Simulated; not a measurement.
# TiB2 (P6/mmm): heat capacity C_V against temperature, fitted and tested on a withheld row

System: TiB2 (P6/mmm), 1 Ti and 2 B in the cell. Cell as run: a = 3.017, b = 3.017, c = 3.185 Å, angles 90.0, 90.0, 120.0°, 3 atoms. From the study “TiB2 (P6/mmm): from the cell to its phonons”.

Method: DFT PBEsol, scalar-relativistic, plane waves, PAW; PAW set soft_1. Settings shared by all rows: cutoff 420 eV, 21×21×16 k-mesh, 3×3×4 q-mesh, Methfessel-Paxton occupations, smearing width 0.2 eV, PAW set soft 1. The program's warnings: phonon interpolation lacks quadrupole term. These are harmonic frequencies at zero temperature: anharmonic shifts, linewidths and thermal expansion are left out.

Harmonic thermodynamic functions per atom, from the density of states. Interpolated from a 3×3×4 q mesh.

Computed values, one withheld:

```tsv
temperature (K)	heat capacity C_V (J/mol-atom/K)
0	0.00
50	0.22
100	2.34
200	9.09
300	14.42
400	17.80
500	19.89
600	21.22
700	22.11
800	?
900	23.15
1000	23.48
```

Q: What heat capacity C_V should the row at temperature = 800 K hold? Fit a suitable law to the other rows.

**Law.** At high temperature the harmonic heat capacity approaches 3R as C_V = 3R (1 − Θ²/20T²), a straight line in 1/T², with Θ the second-moment Debye temperature. Only rows above 0.85 × 3R are used. In symbols, C_V = c0 + c1 (10⁴/T²), with heat capacity C_V in J/mol-atom/K.

**Fit.** Least squares on 4 rows: the means are 0.017633 for 10⁴/T² and 22.49 for the value; the sums about the means are Sxx = 1.9684e-4 and Sxy = -0.0249847. So c1 = Sxy/Sxx = -126.931 and c0 = 22.49 − c1 × 0.017633 = 24.7282.

```tsv
temperature (K)	10⁴/T²	computed	fit	computed − fit
600	0.027778	21.22	21.202	0.018
700	0.020408	22.11	22.138	-0.028
900	0.012346	23.15	23.161	-0.011
1000	0.01	23.48	23.459	0.021
```

The intercept, 24.73, stands against 3R = 24.94 J/(mol K). From the slope, Θ = √(−20 × 10⁴ c1 / c0) = 1010 K. The 1/T⁴ term that the line leaves out flattens the slope, so this Θ is somewhat low.

**Prediction.** At temperature = 800 K, 10⁴/T² = 0.015625, so the law predicts 22.745 J/mol-atom/K. The computed value is 22.72 J/mol-atom/K, 0.025 below the prediction (0.1 % of it). The row lies between fitted rows, so this is an interpolation. The miss is about equal to the rms residual of the fit, 0.020.

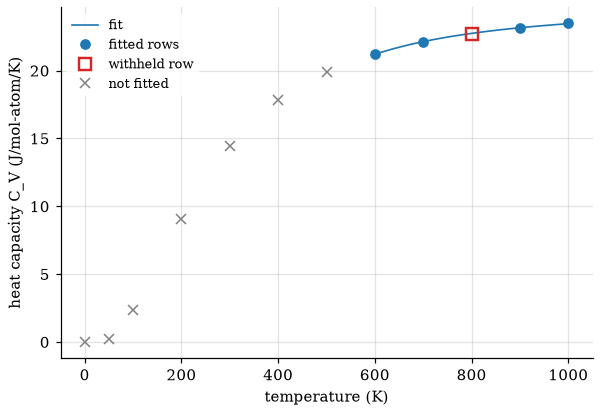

The rows, the fitted law and the withheld row.

Measured cost: 6.2 min on 8 threads of Intel Xeon at 2.70GHz, shared host (DFPT phonons, PBEsol, TiB2, 3 atoms, k-mesh 21×21×16, cutoff 420 eV, q-mesh 3×3×4).

[Logs are printed without paths, hosts, clocks, repeated set-up lines and the standing remarks that a program may print on its own settings, such as how far it seeks lower states.]

[Hosts, paths, dates, database ids (printed as entryN), source tags and the programs' standing remarks are cut or masked in the printed files.]
